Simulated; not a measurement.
**ZrSiS2 (slab): density, localisation and related maps**

Input file:

```
crystal:
  lattice:
    - [3.6488371695, 0.0, 0.0]
    - [-1.8244185848, 3.159985683, 0.0]
    - [0.0, 0.0, 19.9171510574]
  atoms:
    - { symbol: S, position: [0.6666666667, 0.3333333333, 0.2008319357] }
    - { symbol: Zr, position: [0.0, 0.0, 0.2740640724] }
    - { symbol: S, position: [0.3333333333, 0.6666666667, 0.3472962091] }
    - { symbol: Si, position: [1.0, 0.0, 0.5084638374], spin: 2.0 }
basis:
  ecutwfc: 420
kpoints:
  mp_grid: { grid: [9, 9, 1] }
hamiltonian:
  xc: pbe
  pseudopotentials: { kind: paw, paw: { folder: soft_1 } }
  dispersion: d3bj
scf:
  occupations: { method: gaussian, width: 0.05 }
output:
  forces: true
  eigenvalues: true
  populations: true
  write_density: true
  write_potential: true
  elf: true
  volumetric_format: npy
magnetization:
  spin_polarized: true
efield:
  axis: 3
  dipole_correction: true
  ramp_width: 0.04
```

Launched as:

```sh
dft run input.yaml --threads 1 --pin off --max-ram 3072MiB --backend cpu --events-out ev --progress --plain --runs-dir out
```

A point of a scan over the structure, not its minimum; not relaxed (largest force 0.4 eV/Å); PAW files of the earlier set (soft_1); spin-polarised.

Theory: DFT PBE+D3(BJ), scalar-relativistic, plane waves, PAW.

Core electrons are frozen (PAW), and the valence fields are smoothed inside the atomic spheres.

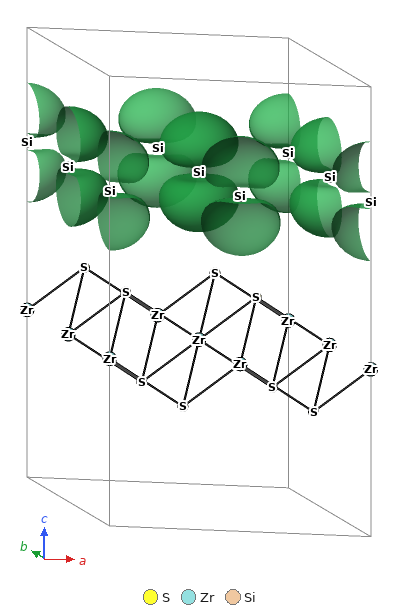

Figure 1. Isosurface of the spin density (up minus down) at +0.015 e/Å³ (green), seen slightly off an axis. Sticks mark near contacts.

### Where is the spin, and how is it ordered?

The spin density sits on Si: +0.3 μB in one cell of 4 atoms: with much of the spin spread outside that site. The cell of the calculation (4 atoms) carries 0.5 μB of net spin moment.

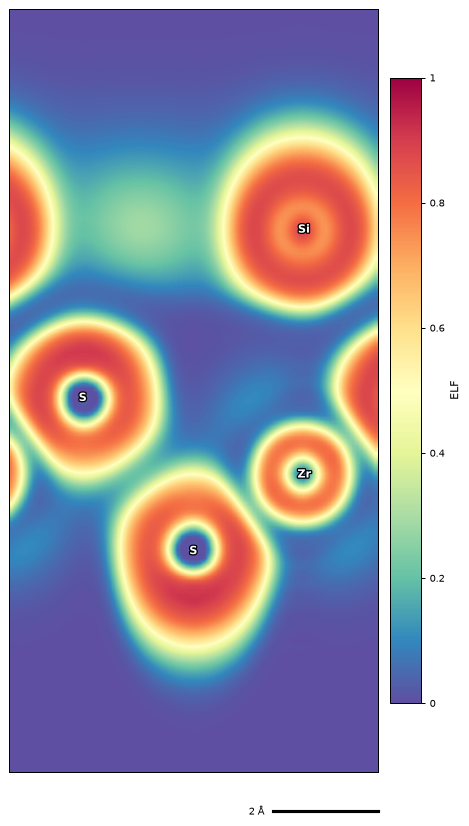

Figure 2. Electron localisation function on the (110) plane of the calculation cell, a cut from vacuum to vacuum.

### What do the fields say about this system?

Atoms in the plane: S, Zr and Si.
Zr–S (2.56 Å): the ELF peaks at about 0.85 in the valence shell of S, 0.8 Å from its nucleus, and is about 0.40 at the midpoint.
The features right at Zr lie inside the PAW spheres, where the map follows smoothed inner orbitals and isn't to be read closely.

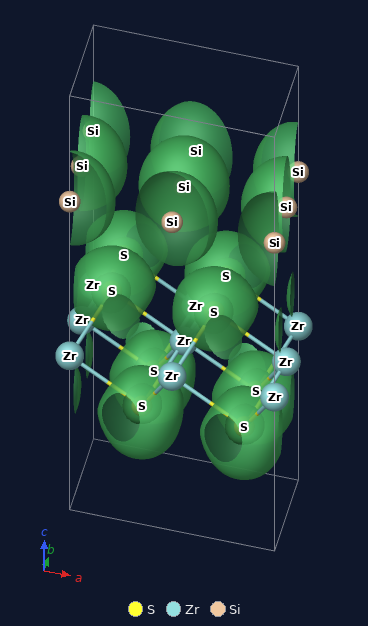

Figure 3. Isosurface of the electron localisation function at 0.7 (green), seen at an oblique angle. Core shells and regions of very low density are left out. Sticks mark near contacts.

### Describe the localisation domains.

At this value the surface marks out two regions wrapped around S (the valence shell of each) and one region wrapped around Si (its valence shell), counted in one cell of 4 atoms. Counts are for one cell; the picture repeats the cell along the surface.


 Si–Si (3.65 Å): the ELF is about 0.30 at the midpoint (no shared electron pair shows on this line).

### Metal or insulator at this level of theory?

It is gapless in this calculation (a metal or semimetal).

Time and hardware: the PBE+D3(BJ) single point behind this (4 atoms in its input) took 27 s of wall time on one thread of Arm Neoverse V2, with a peak memory of 0.44 GiB. The host was shared, so the time is rough. The program was a development build.
